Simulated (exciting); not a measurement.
**Energy of ScZn along an even scaling of the cell**

System: ScZn (2 atoms in the cell).
Method: Kohn-Sham DFT of a periodic cell, PBEsol, all-electron LAPW+lo, shipped species files, no spin polarisation (exciting sodium).

The 7 runs differ only in the geometry, by an even scaling of the cell at fixed fractional positions. The structure derives from an entry of the Crystallography Open Database.

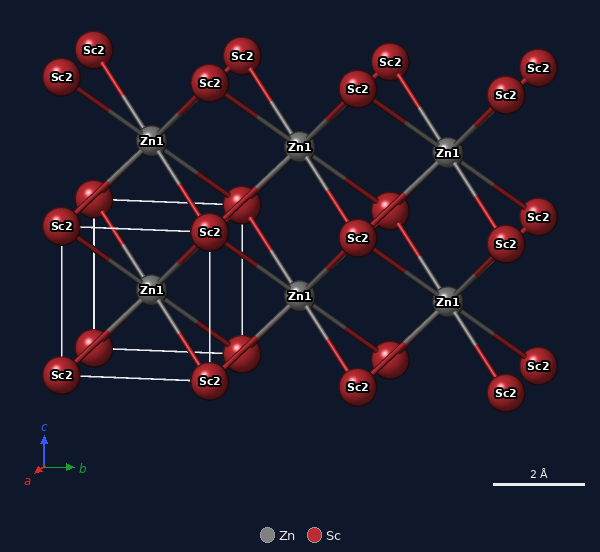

Figure 1. The structure of run 4 (ball-and-stick view of the cell of the calculation, repeated 1 × 3 × 2, seen slightly off an axis; atoms are numbered from 1 in the order of the input). An atom can appear more than once, as a periodic image.

### Input of run 4
```
<input>
  <title>ScZn</title>
  <structure speciespath="./" tshift="false">
    <crystal scale="1">
      <basevect>6.330582517496 0.000000000000 0.000000000000</basevect>
      <basevect>0.000000000000 6.330582517496 0.000000000000</basevect>
      <basevect>0.000000000000 0.000000000000 6.330582517496</basevect>
    </crystal>
    <species speciesfile="Zn.xml" rmt="2">
      <atom coord="0.500000000000 0.500000000000 0.500000000000"/>
    </species>
    <species speciesfile="Sc.xml" rmt="2">
      <atom coord="0.000000000000 0.000000000000 0.000000000000"/>
    </species>
  </structure>
  <groundstate do="fromscratch" ngridk="8 8 8" rgkmax="9" gmaxvr="14" lmaxapw="10" lmaxmat="10" lmaxvr="8" xctype="GGA_PBE_SOL" stype="Fermi Dirac" swidth="0.00183747" nempty="14" ValenceRelativity="iora*" epsengy="1e-05" epspot="1e-05" maxscl="60" tforce="true" outputlevel="normal"/>
</input>
```

Command:
```bash
OMP_NUM_THREADS=1 exciting_smp
```

Lattice vectors (Å) and fractional positions of run 4:
```
   3.350000    0.000000    0.000000
   0.000000    3.350000    0.000000
   0.000000    0.000000    3.350000
Zn  0.500000  0.500000  0.500000
Sc  0.000000  0.000000  0.000000
```

Run 3 has the same physical settings and fractional positions; its lattice vectors (Å) are:
```
   3.327516    0.000000    0.000000
   0.000000    3.327516    0.000000
   0.000000    0.000000    3.327516
```

### Results, with one run withheld

| run | volume per atom (Å³) | free energy per atom, from the lowest run given (meV) |
| --- | --- | --- |
| 1 | 17.670 | 1.32 |
| 2 | 18.046 | 0.00 |
| 3 | 18.422 | ? |
| 4 | 18.798 | 8.53 |
| 5 | 19.174 | 17.80 |
| 6 | 19.550 | 30.02 |
| 7 | 19.926 | 45.07 |

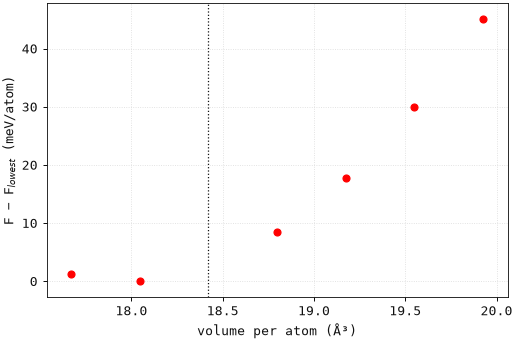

Figure 2. Free energy per atom of the runs given; the dotted line marks run 3.

Fit the runs given and predict run 3.

A cubic polynomial in V^(−2/3) (the Birch–Murnaghan form), fitted to the 6 runs given, misses them by at most 0.02 meV per atom. With x = V^(−2/3) − 0.14127 Å⁻², it reads F = 9.2594 − 4246.6 x + 4.9284e+05 x² − 1.8989e+06 x³ (meV per atom). At run 3 it gives 2.51 meV per atom, and the run itself gives 2.47. The fit has its minimum at 17.982 Å³ per atom, where V d²F/dV² gives 78.6 GPa: the bulk modulus at this level, since symmetry fixes the shape and the positions.

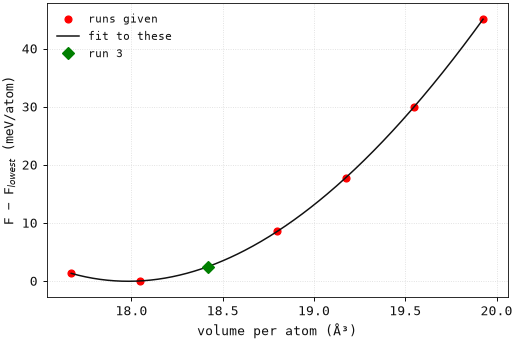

Figure 3. The fit and the withheld run.

### Some lines of the output (run 3)
```
[...]
 Fermi energy                               :         0.27282648
 DOS at Fermi energy (states/Ha/cell)       :        57.32674032
 Absolute change in total energy   (target) :  0.225666E-03  ( 0.100000E-04)
 Total energy                               :     -2558.07413342
 Fermi energy                               :         0.27282649
 DOS at Fermi energy (states/Ha/cell)       :        57.32669318
 Absolute change in total energy   (target) :  0.288960E-04  ( 0.100000E-04)
 Total energy                               :     -2558.07413552
 DOS at Fermi energy (states/Ha/cell)       :        57.32673514
 Absolute change in total energy   (target) :  0.209980E-05  ( 0.100000E-04)
 Total energy                               :     -2558.07413572
 DOS at Fermi energy (states/Ha/cell)       :        57.32671467
 Absolute change in total energy   (target) :  0.197575E-06  ( 0.100000E-04)
 DOS at Fermi energy (states/Ha/cell)       :        57.32671574
```

Wall time of the runs with 2 atoms in the input: PBEsol single point, 67 s; PBEsol equation of state (6 runs), 61 to 74 s each. They ran on one thread of Intel Xeon 6975P-C (Granite Rapids). This isn't a like-for-like benchmark. The hosts were shared with other jobs.
